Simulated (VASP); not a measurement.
# Rb2CdSe2O6: phonons from a supercell, part 5 of 5

How does the lattice of Rb2CdSe2O6 vibrate? The start is a cell from a database of measured crystal structures.

VASP 6.6.1; PBE; plane waves and PAW (Cd, Rb_pv, Se, O).

So far. Step 3 (Relax the host again, on a new basis): The run ended after 2 ionic steps, 0.000 eV below its first step, once forces and stress met EDIFFG = -0.03. Step 5 (Going on with the relaxation): The run ended after 4 ionic steps, 0.000 eV below its first step, once forces and stress met EDIFFG = -0.002.

## (7) Force constants in the supercell

System of this step: Rb2CdSe2O6. The cell holds 44 atoms: 4 Cd, 8 Rb, 8 Se and 24 O. Its edges and angles: a = 9.543 Å, b = 9.543 Å, c = 9.543 Å, α = 75.7°, β = 75.7°, γ = 75.7°. It derives from Rb2CdSe2O6.

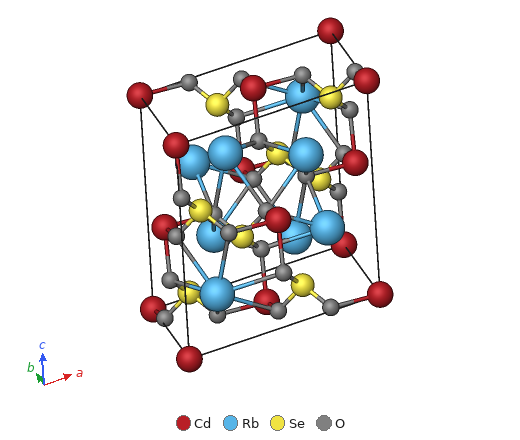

The cell of this step (cadmium red, rubidium blue, selenium yellow, oxygen grey). Bonds to atoms that aren't drawn are left out. Some periodic images of atoms are drawn too.

Each independent atom is moved by 0.015 Å both ways; the forces give the force constants out to half the supercell.

Input file INCAR:

```
SYSTEM = Rb2CdSe2O6
PREC = Accurate
ENCUT = 480
EDIFF = 1E-07
NELM = 120
ISMEAR = 0
SIGMA = 0.05
LREAL = Auto
ALGO = Fast
GGA = PE
NBANDS = 180
LWAVE = .FALSE.
LCHARG = .FALSE.
KPAR = 4
LASPH = .TRUE.
IBRION = 6
NSW = 1
NFREE = 2
POTIM = 0.015
ISIF = 0
ADDGRID = .TRUE.
```

Input file POSCAR:

```
Rb2CdSe2O6
1.0
   -5.8571233954     -3.3816117690      6.7323650087
    5.8571233954     -3.3816117690      6.7323650087
    0.0000000000      6.7632235378      6.7323650087
Cd Rb Se O
4 8 8 24
Direct
    0.0000000000      0.0000000000      0.0000000000
    0.5000000000      0.5000000000      0.0000000000
    0.5000000000      0.0000000000      0.5000000000
    0.0000000000      0.5000000000      0.5000000000
    0.1980134844      0.1980134844      0.1980134844
    0.6980134844      0.6980134844      0.1980134844
    0.6980134844      0.1980134844      0.6980134844
    0.1980134844      0.6980134844      0.6980134844
    0.8019865156      0.8019865156      0.8019865156
    0.3019865156      0.3019865156      0.8019865156
    0.3019865156      0.8019865156      0.3019865156
    0.8019865156      0.3019865156      0.3019865156
    0.3731789622      0.3731789622      0.3731789622
    0.8731789622      0.8731789622      0.3731789622
    0.8731789622      0.3731789622      0.8731789622
    0.3731789622      0.8731789622      0.8731789622
    0.6268210378      0.6268210378      0.6268210378
    0.1268210378      0.1268210378      0.6268210378
    0.1268210378      0.6268210378      0.1268210378
    0.6268210378      0.1268210378      0.1268210378
    0.4866538907      0.4866538907      0.2545851057
    0.9866538907      0.9866538907      0.2545851057
    0.9866538907      0.4866538907      0.7545851057
    0.4866538907      0.9866538907      0.7545851057
    0.2545851057      0.4866538907      0.4866538907
    0.7545851057      0.9866538907      0.4866538907
    0.7545851057      0.4866538907      0.9866538907
    0.2545851057      0.9866538907      0.9866538907
    0.4866538907      0.2545851057      0.4866538907
    0.9866538907      0.7545851057      0.4866538907
    0.9866538907      0.2545851057      0.9866538907
    0.4866538907      0.7545851057      0.9866538907
    0.7454148943      0.5133461093      0.5133461093
    0.2454148943      0.0133461093      0.5133461093
    0.2454148943      0.5133461093      0.0133461093
    0.7454148943      0.0133461093      0.0133461093
    0.5133461093      0.5133461093      0.7454148943
    0.0133461093      0.0133461093      0.7454148943
    0.0133461093      0.5133461093      0.2454148943
    0.5133461093      0.0133461093      0.2454148943
    0.5133461093      0.7454148943      0.5133461093
    0.0133461093      0.2454148943      0.5133461093
    0.0133461093      0.7454148943      0.0133461093
    0.5133461093      0.2454148943      0.0133461093
```

Input file KPOINTS:

```
Automatic mesh
0
Gamma
2 2 2
0 0 0
```

The projector-augmented-wave data sets are Cd, Rb_pv, Se and O (PBE family, release 64).

The run is started by

```console
> mpirun -np 4 vasp_std
```

The program printed:

```text
[banner, memory and clock lines left out]
running    4 mpi-ranks, on    1 nodes
 distrk:  each k-point on    1 cores,    4 groups
 distr:  one band on    1 cores,    1 groups

 POSCAR found type information on POSCAR CdRbSeO
 POSCAR found :  4 types and      44 ions
 LDA part: xc-table for (Slater+PW92), standard interpolation
 POSCAR, INCAR and KPOINTS ok, starting setup
 FFT: planning ... GRIDC
 FFT: planning ... GRID_SOFT
 FFT: planning ... GRID
 WAVECAR not read
 entering main loop
       N       E                     dE             d eps       ncg     rms          rms(c)
DAV:   1     0.232254056842E+04    0.23225E+04   -0.13591E+05  1440   0.143E+03
DAV:   2     0.655175633430E+00   -0.23219E+04   -0.22430E+04  1744   0.365E+02
DAV:   3    -0.252726935896E+03   -0.25338E+03   -0.25125E+03  1648   0.124E+02
DAV:   4    -0.258896400948E+03   -0.61695E+01   -0.61176E+01  1696   0.186E+01
DAV:   5    -0.259019974481E+03   -0.12357E+00   -0.12306E+00  1696   0.249E+00    0.520E+01
RMM:   6    -0.213319918839E+03    0.45700E+02   -0.20817E+02  1440   0.257E+01    0.270E+01
RMM:   7    -0.213556641176E+03   -0.23672E+00   -0.16642E+01  1442   0.767E+00    0.134E+01
RMM:   8    -0.213198667477E+03    0.35797E+00   -0.30923E+00  1441   0.407E+00    0.532E+00
RMM:   9    -0.213244812578E+03   -0.46145E-01   -0.63414E-01  1472   0.178E+00    0.104E+00
RMM:  10    -0.213252946624E+03   -0.81340E-02   -0.35921E-01  1469   0.988E-01    0.778E-01
RMM:  11    -0.213252374266E+03    0.57236E-03   -0.43094E-02  1460   0.414E-01    0.210E-01
RMM:  12    -0.213253416790E+03   -0.10425E-02   -0.14764E-02  1456   0.219E-01    0.854E-02
RMM:  13    -0.213253582783E+03   -0.16599E-03   -0.42853E-03  1568   0.934E-02    0.280E-02
RMM:  14    -0.213253616557E+03   -0.33774E-04   -0.43483E-04  1508   0.353E-02    0.240E-02
RMM:  15    -0.213253627302E+03   -0.10745E-04   -0.78177E-05  1532   0.144E-02    0.726E-03
RMM:  16    -0.213253627521E+03   -0.21893E-06   -0.17211E-05  1542   0.652E-03    0.177E-03
RMM:  17    -0.213253627862E+03   -0.34097E-06   -0.21578E-06  1387   0.244E-03    0.101E-03
RMM:  18    -0.213253627867E+03   -0.51114E-08   -0.37411E-07   975   0.115E-03
   1 F= -.21325363E+03 E0= -.21325363E+03  d E =-.118963E-15
 Found     9 degrees of freedom:
 Finite differences POTIM= 0.01500 DOF=   9
 bond charge predicted
       N       E                     dE             d eps       ncg     rms          rms(c)
DAV:   1    -0.213252239771E+03    0.13881E-02   -0.23033E+00  2296   0.223E+00    0.153E-01
RMM:   2    -0.213252877200E+03   -0.63743E-03   -0.97530E-03  2160   0.184E-01    0.465E-02
RMM:   3    -0.213252954130E+03   -0.76930E-04   -0.13053E-03  2166   0.583E-02    0.278E-02
RMM:   4    -0.213252954292E+03   -0.16179E-06   -0.19373E-04  2243   0.225E-02    0.205E-02
RMM:   5    -0.213252948522E+03    0.57693E-05   -0.54596E-05  2162   0.136E-02    0.457E-03
RMM:   6    -0.213252948989E+03   -0.46688E-06   -0.11680E-05  2206   0.570E-03    0.327E-03
RMM:   7    -0.213252949040E+03   -0.50757E-07   -0.22824E-06  1933   0.269E-03    0.183E-03
RMM:   8    -0.213252949086E+03   -0.46053E-07   -0.53677E-07  1622   0.141E-03
   2 F= -.21325295E+03 E0= -.21325295E+03  d E =-.189949E-13
[... from here on, the cycles between the ionic steps are left out ...]
   3 F= -.21325295E+03 E0= -.21325295E+03  d E =-.192517E-17
   4 F= -.21325284E+03 E0= -.21325284E+03  d E =-.984330E-17
   5 F= -.21325284E+03 E0= -.21325284E+03  d E =-.154084E-16
   6 F= -.21325343E+03 E0= -.21325343E+03  d E =-.125475E-16
   7 F= -.21325343E+03 E0= -.21325343E+03  d E =-.124548E-16
   8 F= -.21325339E+03 E0= -.21325339E+03  d E =-.101512E-16
   9 F= -.21325335E+03 E0= -.21325335E+03  d E =-.163362E-16
  10 F= -.21324994E+03 E0= -.21324994E+03  d E =-.886375E-17
  11 F= -.21324994E+03 E0= -.21324994E+03  d E =-.886576E-17
  12 F= -.21325018E+03 E0= -.21325018E+03  d E =-.413928E-15
  13 F= -.21325020E+03 E0= -.21325020E+03  d E =-.864043E-17
  14 F= -.21325327E+03 E0= -.21325327E+03  d E =-.777390E-17
  15 F= -.21325327E+03 E0= -.21325327E+03  d E =-.774038E-17
  16 F= -.21325107E+03 E0= -.21325107E+03  d E =-.194150E-16
  17 F= -.21325119E+03 E0= -.21325119E+03  d E =-.951171E-17
  18 F= -.21325263E+03 E0= -.21325263E+03  d E =-.678999E-17
 Finite differences progress:
  Degree of freedom:   9/  9
  Displacement:        1/  2
  Total:              17/ 18
 bond charge predicted
       N       E                     dE             d eps       ncg     rms          rms(c)
DAV:   1    -0.213246856977E+03    0.57742E-02   -0.40905E+00  2160   0.423E+00    0.429E-01
RMM:   2    -0.213252410209E+03   -0.55532E-02   -0.63137E-02  2160   0.495E-01    0.182E-01
RMM:   3    -0.213252585120E+03   -0.17491E-03   -0.53375E-03  2162   0.151E-01    0.812E-02
RMM:   4    -0.213252589330E+03   -0.42102E-05   -0.12347E-03  2173   0.656E-02    0.193E-02
RMM:   5    -0.213252611688E+03   -0.22358E-04   -0.25014E-04  2315   0.242E-02    0.107E-02
RMM:   6    -0.213252613060E+03   -0.13723E-05   -0.25715E-05  2167   0.965E-03    0.487E-03
RMM:   7    -0.213252613571E+03   -0.51122E-06   -0.57745E-06  2158   0.433E-03    0.209E-03
RMM:   8    -0.213252613699E+03   -0.12773E-06   -0.10150E-06  1804   0.192E-03    0.951E-04
RMM:   9    -0.213252613728E+03   -0.29464E-07   -0.22607E-07  1375   0.915E-04
  19 F= -.21325261E+03 E0= -.21325261E+03  d E =-.283694E-16
 Finite differences progress:
  Degree of freedom:   9/  9
  Displacement:        2/  2
  Total:              18/ 18
```

It took 57 min on 4 MPI ranks of Intel Xeon 6975P-C (Granite Rapids), shared host; peak memory 7.1 GiB; 3 h of CPU time.

From OUTCAR (step 7):

```text
   k-points           NKPTS =      4   k-points in BZ     NKDIM =      4   number of bands    NBANDS=    180

   ENCUT  =  480.0 eV  35.28 Ry    5.94 a.u.  17.05 17.05 17.05*2*pi/ulx,y,z

   NELECT =     296.0000    total number of electrons

 E-fermi :  -0.5157

 k-point     1 :       0.0000    0.0000    0.0000
  band No.  band energies     occupation
    ...
    144      -0.9725      2.00000
    145      -0.9265      2.00000
    146      -0.8497      2.00000
    147      -0.8497      2.00000
    148      -0.8446      2.00000
    149       2.7198      0.00000
    150       3.5561      0.00000
    151       3.5578      0.00000
    152       3.5628      0.00000
    153       3.9196      0.00000
    ...

 POSITION                                       TOTAL-FORCE (eV/Angst)
 -----------------------------------------------------------------------------------
      0.00000      0.00000      0.00000        -0.000000     -0.000154     -0.000949
      0.00000     -3.38161      6.73237        -0.000000     -0.018307     -0.023534
     -2.92856      1.69081      6.73237         0.003529     -0.001962      0.000839
      2.92856      1.69081      6.73237        -0.003529     -0.001962      0.000839
      0.00000     -0.00000      3.99930        -0.000000     -0.000316      0.003711
      0.00000     -3.38161     10.73166        -0.000000     -0.001622      0.001168
     -2.92856      1.69081     10.73166        -0.000033      0.000630      0.000742
      2.92856      1.69081     10.73166         0.000033      0.000630      0.000742
      0.00000     -0.00000     16.19780        -0.000000     -0.000593     -0.000716
      0.00000      3.38161      9.46543        -0.000000     -0.000442     -0.001141
      2.92856     -1.69081      9.46543         0.002903      0.000362     -0.001423
     -2.92856     -1.69081      9.46543        -0.002903      0.000362     -0.001423
      0.00000     -0.00000      7.53713        -0.000000      0.150782     -0.147415
      0.00000     -3.38161     14.26950        -0.000000      0.000276      0.004381
     -2.92856      1.69081     14.26950        -0.001562     -0.000639      0.004028
      2.92856      1.69081     14.26950         0.001562     -0.000639      0.004028
      0.00000     -0.00000     12.65996        -0.000000      0.002719     -0.003016
      0.00000      3.38161      5.92760        -0.000000     -0.002467     -0.003880
      2.92856     -1.69081      5.92760        -0.004688     -0.001651     -0.005573
     -2.92856     -1.69081      5.92760         0.004688     -0.001651     -0.005573
      0.00000     -1.56953      8.25162        -0.000000     -0.113392      0.134835
      0.00000     -4.95114     14.99899        -0.000000      0.000204      0.001363
     -2.92856      0.12127     14.99899         0.000651      0.000895      0.000558
      2.92856      0.12127     14.99899        -0.000651      0.000895      0.000558
[...]
-----------------------------------------------------------------------------------
    total drift:                               -0.000000     -0.000305      0.002333

  FREE ENERGIE OF THE ION-ELECTRON SYSTEM (eV)
  ---------------------------------------------------
  free  energy   TOTEN  =      -213.2526137285 eV

  energy  without entropy=     -213.2526137285  energy(sigma->0) =     -213.25261373

 Eigenvectors and eigenvalues of the dynamical matrix
 ----------------------------------------------------

   1 f  =   23.037991 THz   144.751965 2PiTHz  768.464656 cm-1    95.277431 meV
             X         Y         Z           dx          dy          dz
      0.000000  0.000000  0.000000     0.000000    0.000000   -0.000000
      0.000000 -3.381612  6.732365    -0.000000    0.000000    0.000000
     -2.928562  1.690806  6.732365    -0.000000   -0.000000   -0.000000
      2.928562  1.690806  6.732365     0.000000   -0.000000   -0.000000
      0.000000 -0.000000  3.999297     0.000000   -0.000000    0.000909
[...]
4.287817 -2.475572  5.198107     0.149915   -0.086553   -0.084872
     -1.569306 -2.475572  5.198107     0.149915   -0.086553   -0.084872

   2 f  =   22.858440 THz   143.623817 2PiTHz  762.475501 cm-1    94.534871 meV
             X         Y         Z           dx          dy          dz
      0.000000  0.000000  0.000000     0.000000    0.000000    0.002278
      0.000000 -3.381612  6.732365    -0.000000    0.000000    0.002278
     -2.928562  1.690806  6.732365    -0.000000    0.000000    0.002278
      2.928562  1.690806  6.732365     0.000000    0.000000    0.002278
      0.000000 -0.000000  3.999297     0.000000    0.000000    0.000810
      0.000000 -3.381612 10.731662    -0.000000    0.000000    0.000810
     -2.928562  1.690806 10.731662    -0.000000    0.000000    0.000810
      2.928562  1.690806 10.731662     0.000000    0.000000    0.000810
      0.000000 -0.000000 16.197798     0.000000    0.000000    0.000810
      0.000000  3.381612  9.465433    -0.000000    0.000000    0.000810
      2.928562 -1.690806  9.465433    -0.000000    0.000000    0.000810
     -2.928562 -1.690806  9.465433     0.000000    0.000000    0.000810
      0.000000 -0.000000  7.537131    -0.000000   -0.000000   -0.117269
      0.000000 -3.381612 14.269496     0.000000   -0.000000   -0.117269
     -2.928562  1.690806 14.269496     0.000000   -0.000000   -0.117269
      2.928562  1.690806 14.269496    -0.000000   -0.000000   -0.117269
      0.000000 -0.000000 12.659964    -0.000000   -0.000000   -0.117269
      0.000000  3.381612  5.927599     0.000000   -0.000000   -0.117269
      2.928562 -1.690806  5.927599     0.000000   -0.000000   -0.117269
     -2.928562 -1.690806  5.927599    -0.000000   -0.000000   -0.117269
      0.000000 -1.569533  8.266623     0.000000   -0.172648    0.085290
      0.000000 -4.951145 14.998988    -0.000000   -0.172648    0.085290
     -2.928562  0.121273 14.998988    -0.000000   -0.172648    0.085290
      2.928562  0.121273 14.998988     0.000000   -0.172648    0.085290
[...]
4.287817 -2.475572  5.198107    -0.149517    0.086324    0.085290
     -1.569306 -2.475572  5.198107    -0.149517    0.086324    0.085290

   3 f  =   22.846833 THz   143.550882 2PiTHz  762.088302 cm-1    94.486865 meV
             X         Y         Z           dx          dy          dz
      0.000000  0.000000  0.000000     0.000003    0.012669    0.002879
      0.000000 -3.381612  6.732365    -0.000003    0.012668    0.002880
     -2.928562  1.690806  6.732365    -0.000001   -0.012670   -0.002879
      2.928562  1.690806  6.732365     0.000001   -0.012666   -0.002880
      0.000000 -0.000000  3.999297     0.000000    0.001781    0.003021
      0.000000 -3.381612 10.731662    -0.000000    0.001781    0.003022
     -2.928562  1.690806 10.731662    -0.000000   -0.001781   -0.003021
      2.928562  1.690806 10.731662     0.000000   -0.001781   -0.003023
      0.000000 -0.000000 16.197798     0.000000    0.001781    0.003021
      0.000000  3.381612  9.465433    -0.000000    0.001781    0.003022
      2.928562 -1.690806  9.465433    -0.000000   -0.001781   -0.003021
     -2.928562 -1.690806  9.465433     0.000000   -0.001781   -0.003023
      0.000000 -0.000000  7.537131    -0.000011   -0.043512   -0.112840
      0.000000 -3.381612 14.269496     0.000011   -0.043509   -0.112857
     -2.928562  1.690806 14.269496     0.000003    0.043517    0.112815
      2.928562  1.690806 14.269496    -0.000003    0.043504    0.112882
      0.000000 -0.000000 12.659964    -0.000011   -0.043512   -0.112840
      0.000000  3.381612  5.927599     0.000011   -0.043509   -0.112857
      2.928562 -1.690806  5.927599     0.000003    0.043517    0.112815
     -2.928562 -1.690806  5.927599    -0.000003    0.043504    0.112882
    [... 6084 further lines ...]
      1.359256  2.596845  5.198107     0.000104   -0.000060    0.085556
      4.287817 -2.475572  5.198107     0.000104   -0.000060    0.085556
     -1.569306 -2.475572  5.198107     0.000104   -0.000060    0.085556

 ELASTIC MODULI CONTR FROM IONIC RELAXATION (kBar)
 Direction    XX          YY          ZZ          XY          YZ          ZX
 --------------------------------------------------------------------------------
 XX           0.0000      0.0000      0.0000      0.0000      0.0000      0.0000
 YY           0.0000      0.0000      0.0000      0.0000      0.0000      0.0000
 ZZ           0.0000      0.0000      0.0000      0.0000      0.0000      0.0000
 XY           0.0000      0.0000      0.0000      0.0000      0.0000      0.0000
 YZ           0.0000      0.0000      0.0000      0.0000      0.0000      0.0000
 ZX           0.0000      0.0000      0.0000      0.0000      0.0000      0.0000
 --------------------------------------------------------------------------------

[... 1 part as in an earlier step ...]

[... 13 further parts left out ...]
```

The last energy, forces, stress and levels in OUTCAR belong to the last displaced cell, not to the cell of POSCAR.

Numbers from this step:

```yaml
electrons: 296
lowest_frequency: -7.18e-6 cm⁻¹
highest_frequency: 772.2 cm⁻¹
dynamically_stable: yes
zero_point_energy: 50.11 meV/atom
heat_capacity_300: 20.77 J/K/mol of atoms
entropy_300: 30.80 J/K/mol of atoms
```

With the long-range dipole term. Phonon branches along the path, in cm⁻¹:

| point | branch 1 | branch 2 | branch 3 | branch 4 | branch 30 | branch 31 | branch 32 | branch 33 |
| --- | --- | --- | --- | --- | --- | --- | --- | --- |
| Γ | 0 | 0 | 0 | 63 | 679 | 755 | 766 | 768 |
| L | 45 | 55 | 56 | 61 | 708 | 747 | 766 | 767 |
| B1 | 41 | 60 | 65 | 67 | 716 | 750 | 758 | 759 |
| jump to B | 41 | 60 | 65 | 67 | 716 | 750 | 758 | 759 |
| Z | 40 | 40 | 45 | 45 | 678 | 678 | 765 | 772 |
| Γ | 0 | 0 | 0 | 63 | 679 | 679 | 768 | 769 |
| X | 41 | 61 | 64 | 67 | 715 | 753 | 756 | 760 |
| jump to Q | 41 | 61 | 64 | 67 | 715 | 753 | 756 | 760 |
| F | 45 | 55 | 57 | 67 | 717 | 748 | 757 | 762 |
| P1 | 45 | 55 | 59 | 65 | 714 | 745 | 757 | 765 |
| Z | 40 | 40 | 45 | 45 | 678 | 678 | 765 | 772 |
| jump to L | 45 | 55 | 56 | 61 | 708 | 747 | 766 | 767 |
| P | 45 | 55 | 59 | 65 | 714 | 745 | 757 | 765 |

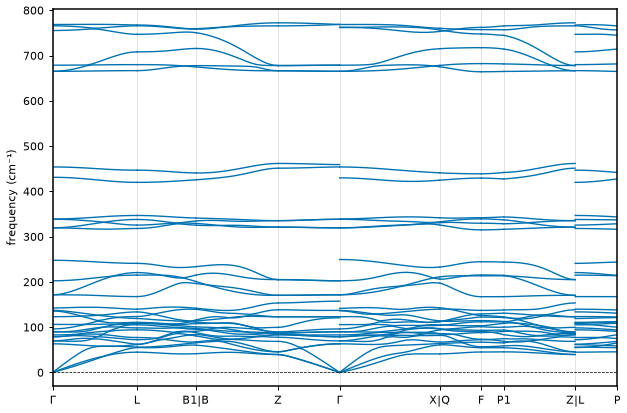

Phonon branches along the path.

The phonon density of states has structure finer than the step of the table below, so its rows give means over 50 cm⁻¹, whole bins alone (the curve runs from -26.7 to 798 cm⁻¹). Peaks (cm⁻¹: height): 60.0: 0.179, 80.1: 0.222, 104.1: 0.226, 125.4: 0.163, 333.6: 0.159, 679.1: 0.147, 764.5: 0.165.

Table of phonon density of states by frequency; means over each step:

| frequency (cm⁻¹) | phonon density of states (states/cm⁻¹/cell) |
| --- | --- |
| 0 | 0.00242 |
| 50 | 0.0967 |
| 100 | 0.191 |
| 150 | 0.0604 |
| 200 | 0.0501 |
| 250 | 0.0191 |
| 300 | 0.0227 |
| 350 | 0.0573 |
| 400 | 0.00733 |
| 450 | 0.0327 |
| 500 | 0 |
| 550 | 0 |
| 600 | 0 |
| 650 | 0.0223 |
| 700 | 0.0404 |
| 750 | 0.0572 |

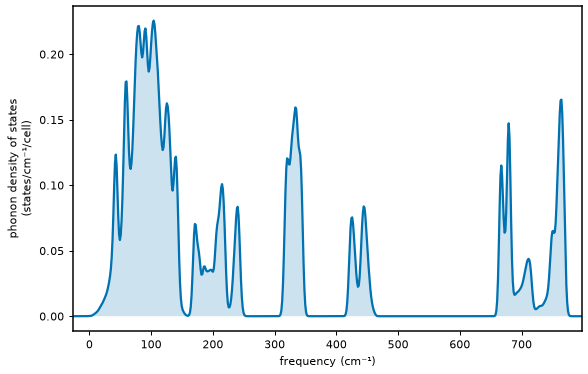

Phonon density of states, plotted against frequency.

Heat capacity at constant volume against temperature:

| temperature (K) | heat capacity at constant volume (J/K/mol of atoms) |
| --- | --- |
| 0 | 0 |
| 75 | 11.1 |
| 150 | 16.2 |
| 225 | 19.0 |
| 300 | 20.8 |
| 375 | 21.9 |
| 450 | 22.7 |
| 550 | 23.3 |
| 625 | 23.7 |
| 700 | 23.9 |
| 775 | 24.1 |
| 850 | 24.2 |
| 925 | 24.3 |
| 1000 | 24.4 |

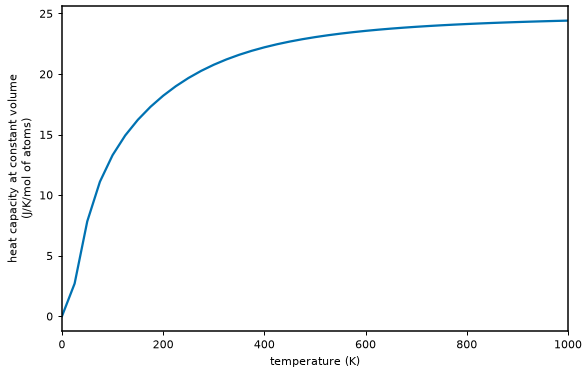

Heat capacity at constant volume, plotted against temperature.

The vibrational entropy by temperature:

| temperature (K) | vibrational entropy (J/K/mol of atoms) |
| --- | --- |
| 0 | 0 |
| 100 | 11.9 |
| 200 | 22.9 |
| 300 | 30.8 |
| 400 | 37.0 |
| 500 | 42.0 |
| 600 | 46.3 |
| 700 | 49.9 |
| 800 | 53.2 |
| 900 | 56.0 |
| 1000 | 58.6 |

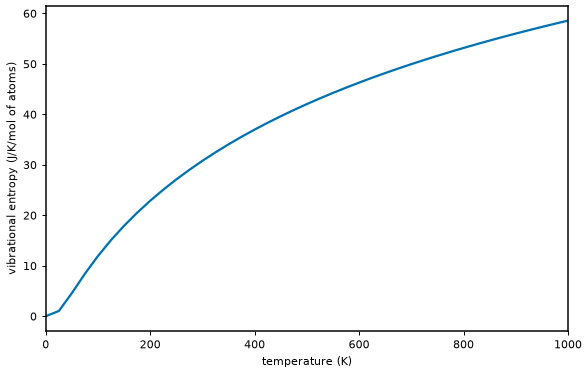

Vibrational entropy against temperature.

## (8) Outcome

* highest frequency: 772 cm⁻¹
* lowest frequency: -7.2e-6 cm⁻¹
* zero point energy: 50.1 meV/atom
* heat capacity 300: 20.8 J/K/mol of atoms
* entropy 300: 30.8 J/K/mol of atoms

In words: The spectrum reaches 772 cm⁻¹, and its lowest point lies at 0 cm⁻¹. No mode is imaginary, so the structure is a local minimum as far as this supercell can tell. Frequencies between the wave vectors that fit the supercell are interpolated.

[Lines on the potential files, build, host, timing and source positions are cut from VASP's logs without a mark.]

[Logs are printed without paths, hosts, clocks, repeated set-up lines and the standing remarks that a program may print on its own settings, such as how far it seeks lower states.]

[Hosts, paths, dates, database ids (printed as entryN), source tags and the programs' standing remarks are cut or masked in the printed files.]

[Runs that stopped without an error message from VASP are left out.]
